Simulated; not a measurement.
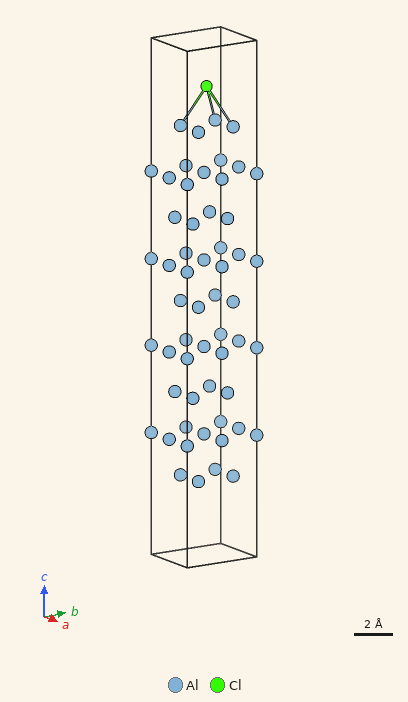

**Figure 1.** The starting structure (ball-and-stick view of the cell of the calculation, with the vacuum cut short, seen slightly off an axis). An atom can appear more than once, as a periodic image.

# Geometry relaxation of Al36Cl (part 1 of 3)

Al36Cl (slab, 37 atoms in the cell), computed with DFT PBE, scalar-relativistic, plane waves, PAW, PAW set soft_1, no spin polarisation.

The structure derives from a Materials Project entry. The input holds or restrains some coordinates. Forces given for the steps count only the free coordinates.

## Input
```yaml
crystal:
  lattice:
    - [5.7070863106, 0.0, 0.0]
    - [-2.8535431553, 4.9424817266, 0.0]
    - [0.0, 0.0, 34.2605581542]
  atoms:
    - { symbol: Al, position: [0.1666666667, 0.3333333333, 0.1167523302] }
    - { symbol: Al, position: [0.1666666667, 0.8333333333, 0.1167523302] }
    - { symbol: Al, position: [0.6666666667, 0.3333333333, 0.1167523302] }
    - { symbol: Al, position: [0.6666666667, 0.8333333333, 0.1167523302] }
    - { symbol: Al, position: [0.0, 0.0, 0.1852090271] }
    - { symbol: Al, position: [0.0, 0.5, 0.1852090271] }
    - { symbol: Al, position: [0.5, 0.0, 0.1852090271] }
    - { symbol: Al, position: [0.5, 0.5, 0.1852090271] }
    - { symbol: Al, position: [0.3333333333, 0.1666666667, 0.253665724] }
    - { symbol: Al, position: [0.3333333333, 0.6666666667, 0.253665724] }
    - { symbol: Al, position: [0.8333333333, 0.1666666667, 0.253665724] }
    - { symbol: Al, position: [0.8333333333, 0.6666666667, 0.253665724] }
    - { symbol: Al, position: [0.0, 0.0, 0.3221224208] }
    - { symbol: Al, position: [0.0, 0.5, 0.3221224208] }
    - { symbol: Al, position: [0.5, 0.0, 0.3221224208] }
    - { symbol: Al, position: [0.5, 0.5, 0.3221224208] }
    - { symbol: Al, position: [0.1666666667, 0.3333333333, 0.3899858402] }
    - { symbol: Al, position: [0.1666666667, 0.8333333333, 0.3899858402] }
    - { symbol: Al, position: [0.6666666667, 0.3333333333, 0.3899858402] }
    - { symbol: Al, position: [0.6666666667, 0.8333333333, 0.3899858402] }
    - { symbol: Al, position: [0.0, 0.0, 0.457816855] }
    - { symbol: Al, position: [0.0, 0.5, 0.457816855] }
    - { symbol: Al, position: [0.5, 0.0, 0.457816855] }
    - { symbol: Al, position: [0.5, 0.5, 0.457816855] }
    - { symbol: Al, position: [0.3333333333, 0.1666666667, 0.5268325028] }
    - { symbol: Al, position: [0.3333333333, 0.6666666667, 0.5268325028] }
    - { symbol: Al, position: [0.8333333333, 0.1666666667, 0.5268325028] }
    - { symbol: Al, position: [0.8333333333, 0.6666666667, 0.5268325028] }
    - { symbol: Al, position: [0.0, 0.0, 0.5950901717] }
    - { symbol: Al, position: [0.0, 0.5, 0.5950901717] }
    - { symbol: Al, position: [0.5, 0.0, 0.5950901717] }
    - { symbol: Al, position: [0.5, 0.5, 0.5950901717] }
    - { symbol: Al, position: [0.1666666667, 0.3333333333, 0.6643370505] }
    - { symbol: Al, position: [0.1666666667, 0.8333333333, 0.6643370505] }
    - { symbol: Al, position: [0.6666666667, 0.3333333333, 0.6643370505] }
    - { symbol: Al, position: [0.6666666667, 0.8333333333, 0.6643370505] }
    - { symbol: Cl, position: [0.25, 0.6666666667, 0.7221022959] }
basis:
  ecutwfc: 420
kpoints:
  mp_grid: { grid: [6, 6, 1] }
hamiltonian:
  xc: pbe
  pseudopotentials: { kind: paw, paw: { folder: soft_1 } }
scf:
  occupations: { method: gaussian, width: 0.1 }
output:
  forces: true
  eigenvalues: true
  write_density: true
  write_potential: true
  elf: true
  volumetric_format: npy
relax:
  adjacent_minimum: "off"
  f_tol: 0.025
  max_steps: 16
  constraints:
    - { sites: [0, 1, 2, 3, 4, 5, 6, 7, 8, 9, 10, 11, 12, 13, 14, 15, 16, 17, 18, 19, 20, 21, 22, 23, 24, 25, 26, 27, 28, 29, 30, 31, 32, 33, 34, 35] }
    - { sites: [36], fix: xy }
efield:
  axis: 3
  dipole_correction: true
  ramp_width: 0.04
```

Run as:
```bash
dft run input.yaml --threads 4 --pin off --max-ram 12288MiB --backend cpu --events-out ev --progress --plain --runs-dir out
```

## What the program printed
```
Engine: dft, x86_64-unknown-linux-gnu
Pseudopotentials: kind: paw
Pseudopotential: Al, paw, valence charge 3, recommended cutoff 420 eV (normal), [file]
Pseudopotential: Cl, paw, valence charge 7, recommended cutoff 420 eV (normal), [file]
Functional definition: PBE
  parameter kappa = 0.804
  parameter beta = 0.06672455060314922
  exchange = pbe_x(kappa = kappa, mu = beta*pi^2/3)
  correlation = pbe_c(beta = beta)
Crystal: 37 atoms, lattice volume = 966.393 Å³
Basis set: ecut = 420 eV, 18979 PW (Γ), exchange–correlation on 80×80×480 points (8 copies of the dense FFT grid, shifted against one another)
Bands: 95, of which v1, the nominal top of the filled ones, is band 58 counted from 1 (57 counted from 0)
Symmetry: 1 space group operations
Space group: P1 (ITA 1), of the structure as read, at distance tolerance 9.9e-5 Å
k-points: 20 of 36 (time reversal used)
Non-local potential: Al, projectors of the file, l = 0: 2, l = 1: 2, l = 2: 1
Non-local potential: Cl, projectors of the file, l = 0: 2, l = 1: 2, l = 2: 1
PAW form: soft (Blöchl's): semilocal exchange-correlation on the pseudo side does not see the compensation charge
PAW one-centre angular grid: Al, 110 points (default); XC on 64 Gauss nodes
PAW one-centre angular grid: Cl, 110 points (default); XC on 64 Gauss nodes
Initial density: superposition of atomic densities (neutral atoms: chi_scale 0, normalization atom)
Initial wavefunctions: pseudopotential atomic-orbital guess
Functional: x = pbe(κ = 0.804, μ = 0.2195149727645171), c = pbe(β = 0.06672455060314922)
SCF iter   1: F=—  HF=-20431.565858 eV  |F-HF|=—  |Δ(HF+E_count)|=         —  Δρ=2.03e-2  dr2=5.34e1  ethr=3.10e-3  p=-0.000 e·Å  D=-9.38e-8 V/Å  ΔV_dip=0.00 eV  dr2_dipole=3.34e-1  V_vac-E_F(+/−)=6.83/6.83 eV  ⟨swp⟩=7.8  Hψ=11150  notcnv=0  defer=64
efield: sawtooth ramp at fractional position 0.8994 (placed from the atoms, in the widest stretch of the axis that holds none; the zero of the levels goes with the place), width 0.0400; the density the first Hamiltonian is built on has a dipole p = -0.000 e·Å; the dipole correction subtracts the counter field D = -9.38e-8 V/Å, which shifts the + side's vacuum level by +0.00 eV against the − side's; the planar-averaged density in the ramp window peaks in size at 9.2e-6 e/Å³
preconditioner: auto → LDOS  [metal: Δε(μ)=0.065 eV  Ē_g=6.654 eV  σ=0.100 eV  W_gap=0.33  n_scr=110 (ndim 8)  ℏωp=12.7 eV  f_vac=0.291  D(μ)=15.45/eV (n_scr^D=96)  β→1.0]
SCF iter   2: F=—  HF=-20428.515037 eV  |F-HF|=—  |Δ(HF+E_count)|=    3.05e0  Δρ=8.82e-3  dr2=6.44e0  ethr=3.10e-3  p=-0.055 e·Å  D=-1.04e-2 V/Å  ΔV_dip=0.36 eV  dr2_dipole=3.28e-2  V_vac-E_F(+/−)=3.77/3.41 eV  ⟨swp⟩=3.2  Hψ=3742  notcnv=0  defer=568
SCF iter   3: F=—  HF=-20428.119917 eV  |F-HF|=—  |Δ(HF+E_count)|=   3.95e-1  Δρ=2.44e-3  dr2=2.19e-1  ethr=3.10e-3  p=-0.072 e·Å  D=-1.35e-2 V/Å  ΔV_dip=0.46 eV  dr2_dipole=4.58e-2  V_vac-E_F(+/−)=4.77/4.31 eV  ⟨swp⟩=2.5  Hψ=2690  notcnv=0  defer=568
SCF iter   4: F=—  HF=-20428.087359 eV  |F-HF|=—  |Δ(HF+E_count)|=   3.26e-2  Δρ=7.37e-4  dr2=2.01e-2  ethr=1.90e-4  p=-0.060 e·Å  D=-1.13e-2 V/Å  ΔV_dip=0.39 eV  dr2_dipole=3.70e-4  V_vac-E_F(+/−)=4.50/4.12 eV  ⟨swp⟩=2.1  Hψ=2741  notcnv=0  defer=568
SCF iter   5: F=—  HF=-20428.086357 eV  |F-HF|=—  |Δ(HF+E_count)|=   1.00e-3  Δρ=2.56e-4  dr2=1.69e-3  ethr=1.75e-5  p=-0.064 e·Å  D=-1.21e-2 V/Å  ΔV_dip=0.41 eV  dr2_dipole=3.46e-6  V_vac-E_F(+/−)=4.51/4.09 eV  ⟨swp⟩=2.2  Hψ=2650  notcnv=0  defer=565
SCF iter   6: F=—  HF=-20428.086324 eV  |F-HF|=—  |Δ(HF+E_count)|=   3.27e-5  Δρ=4.69e-5  dr2=1.13e-4  ethr=1.47e-6  p=-0.063 e·Å  D=-1.18e-2 V/Å  ΔV_dip=0.40 eV  dr2_dipole=7.74e-5  V_vac-E_F(+/−)=4.49/4.09 eV  ⟨swp⟩=2.0  Hψ=2802  notcnv=0  defer=565
SCF iter   7: F=-20428.086332 eV  HF=-20428.086335 eV  |F-HF|=3.23e-6  |Δ(HF+E_count)|=   1.09e-5  Δρ=1.70e-5  dr2=8.61e-6  ethr=1.36e-8  p=-0.064 e·Å  D=-1.19e-2 V/Å  ΔV_dip=0.41 eV  dr2_dipole=2.02e-7  V_vac-E_F(+/−)=4.49/4.08 eV  ⟨swp⟩=38.6  Hψ=26520  notcnv=0
SCF 1 converged in 7 iterations: F = -20428.086332 eV  dr2 = 8.61e-6
  greatest PAW one-centre occupation: 0.909 electrons in one spin orbital (limit 2), on the Cl atom at site 36 (counted from 0), in its partial waves of l = 0
relax step   1: F+E_penalty+E_count = -20428.08633189 eV  Δ(F+E_penalty+E_count) = +0.000e0 eV  max|allowed force component| = 6.390e-1 eV/Å  Δτ_max = 0.0000 Å  (7 SCF iters, dr2 threshold 1.56e-5 eV, accepted)
Initial density: handed on by an earlier stage of this run
Initial wavefunctions: those handed on with the density
iter 1 solved again at ethr=5.41e-5 eV; its pass at ethr=3.10e-3 eV (dr2=6.22e-2 eV) is discarded
SCF iter   1: F=—  HF=-20428.118860 eV  |F-HF|=—  |Δ(HF+E_count)|=         —  Δρ=8.13e-4  dr2=6.63e-2  ethr=5.41e-5  p=-0.064 e·Å  D=-1.19e-2 V/Å  ΔV_dip=0.41 eV  dr2_dipole=6.64e-2  V_vac-E_F(+/−)=4.50/4.09 eV  ⟨swp⟩=1.1  Hψ=4588  notcnv=0  defer=517
efield: sawtooth ramp at fractional position 0.8994 (handed on by an earlier solve), width 0.0400; the density the first Hamiltonian is built on has a dipole p = -0.064 e·Å; the dipole correction subtracts the counter field D = -1.19e-2 V/Å, which shifts the + side's vacuum level by +0.41 eV against the − side's; the planar-averaged density in the ramp window peaks in size at 4.4e-6 e/Å³
preconditioner: auto → LDOS  [metal: Δε(μ)=0.030 eV  Ē_g=6.592 eV  σ=0.100 eV  W_gap=0.17  n_scr=110 (ndim 8)  ℏωp=12.7 eV  f_vac=0.301  D(μ)=15.29/eV (n_scr^D=96)  β→1.0]
SCF iter   2: F=—  HF=-20428.113532 eV  |F-HF|=—  |Δ(HF+E_count)|=   5.33e-3  Δρ=4.03e-4  dr2=2.79e-3  ethr=5.41e-5  p=-0.093 e·Å  D=-1.74e-2 V/Å  ΔV_dip=0.60 eV  dr2_dipole=2.78e-5  V_vac-E_F(+/−)=4.68/4.08 eV  ⟨swp⟩=2.0  Hψ=2478  notcnv=0  defer=517
SCF iter   3: F=—  HF=-20428.113307 eV  |F-HF|=—  |Δ(HF+E_count)|=   2.25e-4  Δρ=3.05e-4  dr2=1.66e-3  ethr=2.42e-6  p=-0.088 e·Å  D=-1.65e-2 V/Å  ΔV_dip=0.57 eV  dr2_dipole=1.89e-5  V_vac-E_F(+/−)=4.65/4.08 eV  ⟨swp⟩=3.0  Hψ=3273  notcnv=0  defer=517
SCF iter   4: F=—  HF=-20428.112890 eV  |F-HF|=—  |Δ(HF+E_count)|=   4.17e-4  Δρ=1.07e-4  dr2=2.53e-4  ethr=1.44e-6  p=-0.091 e·Å  D=-1.70e-2 V/Å  ΔV_dip=0.58 eV  dr2_dipole=2.36e-5  V_vac-E_F(+/−)=4.66/4.08 eV  ⟨swp⟩=2.2  Hψ=2095  notcnv=0  defer=517
SCF iter   5: F=-20428.112827 eV  HF=-20428.112839 eV  |F-HF|=1.15e-5  |Δ(HF+E_count)|=   5.08e-5  Δρ=2.57e-5  dr2=1.42e-5  ethr=2.22e-8  p=-0.092 e·Å  D=-1.71e-2 V/Å  ΔV_dip=0.59 eV  dr2_dipole=6.31e-7  V_vac-E_F(+/−)=4.67/4.08 eV  ⟨swp⟩=38.4  Hψ=23961  notcnv=0
SCF 2 converged in 5 iterations: F = -20428.112827 eV  dr2 = 1.42e-5
relax step   2: F+E_penalty+E_count = -20428.11282732 eV  Δ(F+E_penalty+E_count) = -2.650e-2 eV  max|allowed force component| = 2.768e-1 eV/Å  Δτ_max = 0.0585 Å  (5 SCF iters, dr2 threshold 2.55e-5 eV, accepted)
SCF iter   1: F=—  HF=-20428.122703 eV  |F-HF|=—  |Δ(HF+E_count)|=         —  Δρ=6.61e-4  dr2=4.44e-2  ethr=4.10e-4  p=-0.092 e·Å  D=-1.71e-2 V/Å  ΔV_dip=0.59 eV  dr2_dipole=4.48e-2  V_vac-E_F(+/−)=4.67/4.09 eV  ⟨swp⟩=2.0  Hψ=2462  notcnv=0  defer=468
efield: sawtooth ramp at fractional position 0.8994 (handed on by an earlier solve), width 0.0400; the density the first Hamiltonian is built on has a dipole p = -0.092 e·Å; the dipole correction subtracts the counter field D = -1.71e-2 V/Å, which shifts the + side's vacuum level by +0.59 eV against the − side's; the planar-averaged density in the ramp window peaks in size at 4.3e-6 e/Å³
preconditioner: auto → LDOS  [metal: Δε(μ)=0.031 eV  Ē_g=6.581 eV  σ=0.100 eV  W_gap=0.17  n_scr=110 (ndim 8)  ℏωp=12.7 eV  f_vac=0.300  D(μ)=15.21/eV (n_scr^D=96)  β→1.0]
SCF iter   2: F=—  HF=-20428.119951 eV  |F-HF|=—  |Δ(HF+E_count)|=   2.75e-3  Δρ=3.38e-4  dr2=2.10e-3  ethr=3.86e-5  p=-0.118 e·Å  D=-2.21e-2 V/Å  ΔV_dip=0.76 eV  dr2_dipole=5.72e-6  V_vac-E_F(+/−)=4.84/4.08 eV  ⟨swp⟩=2.1  Hψ=2717  notcnv=0  defer=466
SCF iter   3: F=—  HF=-20428.119829 eV  |F-HF|=—  |Δ(HF+E_count)|=   1.22e-4  Δρ=2.55e-4  dr2=1.10e-3  ethr=1.83e-6  p=-0.113 e·Å  D=-2.12e-2 V/Å  ΔV_dip=0.73 eV  dr2_dipole=8.74e-6  V_vac-E_F(+/−)=4.81/4.08 eV  ⟨swp⟩=3.0  Hψ=3309  notcnv=0  defer=466
SCF iter   4: F=—  HF=-20428.119519 eV  |F-HF|=—  |Δ(HF+E_count)|=   3.10e-4  Δρ=5.32e-5  dr2=6.88e-5  ethr=9.57e-7  p=-0.116 e·Å  D=-2.17e-2 V/Å  ΔV_dip=0.74 eV  dr2_dipole=1.28e-5  V_vac-E_F(+/−)=4.82/4.08 eV  ⟨swp⟩=2.1  Hψ=2239  notcnv=0  defer=466
SCF iter   5: F=-20428.119508 eV  HF=-20428.119509 eV  |F-HF|=1.80e-6  |Δ(HF+E_count)|=   9.62e-6  Δρ=1.12e-5  dr2=2.73e-6  ethr=4.16e-9  p=-0.116 e·Å  D=-2.17e-2 V/Å  ΔV_dip=0.74 eV  dr2_dipole=3.65e-7  V_vac-E_F(+/−)=4.83/4.08 eV  ⟨swp⟩=27.7  Hψ=23128  notcnv=0
SCF 3 converged in 5 iterations: F = -20428.119508 eV  dr2 = 2.73e-6
relax step   3: F+E_penalty+E_count = -20428.11950757 eV  Δ(F+E_penalty+E_count) = -6.680e-3 eV  max|allowed force component| = 1.849e-3 eV/Å  Δτ_max = 0.0494 Å  (5 SCF iters, dr2 threshold 4.79e-6 eV, accepted)
iter 1 solved again at ethr=2.39e-9 eV; its pass at ethr=3.10e-3 eV (dr2=2.75e-6 eV) is discarded
SCF iter   1: F=—  HF=-20428.119443 eV  |F-HF|=—  |Δ(HF+E_count)|=         —  Δρ=1.12e-5  dr2=2.75e-6  ethr=2.39e-9  p=-0.116 e·Å  D=-2.17e-2 V/Å  ΔV_dip=0.74 eV  dr2_dipole=3.95e-7  V_vac-E_F(+/−)=4.83/4.08 eV  ⟨swp⟩=1.0  Hψ=4560  notcnv=0
efield: sawtooth ramp at fractional position 0.8994 (handed on by an earlier solve), width 0.0400; the density the first Hamiltonian is built on has a dipole p = -0.116 e·Å; the dipole correction subtracts the counter field D = -2.17e-2 V/Å, which shifts the + side's vacuum level by +0.74 eV against the − side's; the planar-averaged density in the ramp window peaks in size at 4.3e-6 e/Å³
preconditioner: auto → LDOS  [metal: Δε(μ)=0.030 eV  Ē_g=6.577 eV  σ=0.100 eV  W_gap=0.17  n_scr=110 (ndim 8)  ℏωp=12.7 eV  f_vac=0.300  D(μ)=15.24/eV (n_scr^D=96)  β→1.0]
SCF iter   2: F=—  HF=-20428.119510 eV  |F-HF|=—  |Δ(HF+E_count)|=   6.74e-5  Δρ=9.84e-6  dr2=1.86e-6  ethr=2.39e-9  p=-0.116 e·Å  D=-2.18e-2 V/Å  ΔV_dip=0.75 eV  dr2_dipole=3.01e-7  V_vac-E_F(+/−)=4.83/4.08 eV  ⟨swp⟩=3.0  Hψ=3148  notcnv=0
SCF iter   3: F=—  HF=-20428.119510 eV  |F-HF|=—  |Δ(HF+E_count)|=   3.36e-7  Δρ=1.73e-6  dr2=1.25e-7  ethr=1.62e-9  p=-0.116 e·Å  D=-2.18e-2 V/Å  ΔV_dip=0.75 eV  dr2_dipole=5.63e-8  V_vac-E_F(+/−)=4.83/4.08 eV  ⟨swp⟩=2.2  Hψ=2487  notcnv=0
SCF iter   4: F=-20428.119510 eV  HF=-20428.119510 eV  |F-HF|=1.47e-9  |Δ(HF+E_count)|=   2.89e-8  Δρ=4.99e-7  dr2=3.48e-9  ethr=8.70e-11  p=-0.116 e·Å  D=-2.18e-2 V/Å  ΔV_dip=0.75 eV  dr2_dipole=2.16e-10  V_vac-E_F(+/−)=4.83/4.08 eV  ⟨swp⟩=14.2  Hψ=13824  notcnv=0
SCF 4 converged in 4 iterations: F = -20428.119510 eV  dr2 = 3.48e-9
relax step   4: F+E_penalty+E_count = -20428.11950956 eV  Δ(F+E_penalty+E_count) = -1.990e-6 eV  max|allowed force component| = 9.996e-4 eV/Å  Δτ_max = 0.0000 Å  (4 SCF iters, accepted)
```

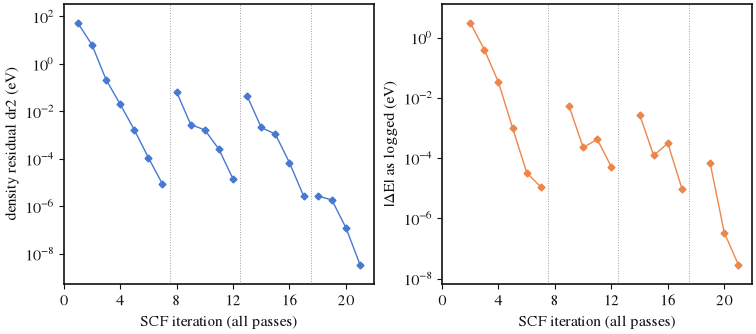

**Figure 2.** Convergence of the self-consistent field: density residual dr2 and size of the energy change against the SCF iteration. The dotted lines part the SCF passes of the relaxation: geometry steps, rejected trials and re-solves on a re-selected basis. The passes take 7, 5, 5 and 4 iterations.

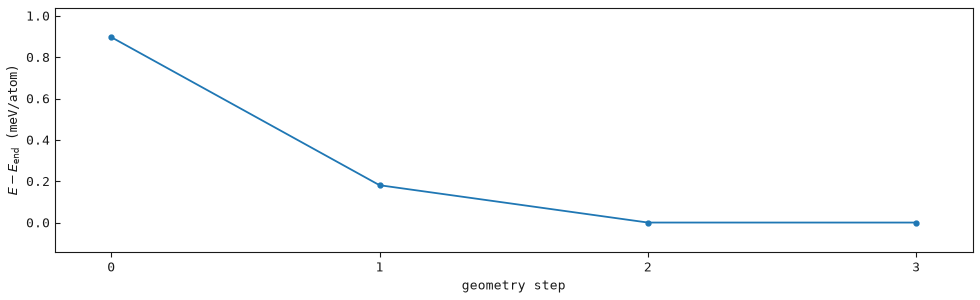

**Figure 3.** Progress of the restrained relaxation, step by step (the first geometry is step 0 here and step 1 in the log).

Cost: the PBE relaxation behind this (37 atoms in its input) took 63 s of wall time on 4 threads of AMD EPYC 9R45 (Zen 5), with a peak memory of 2.9 GiB. The host was shared with other jobs. The program was a development build.
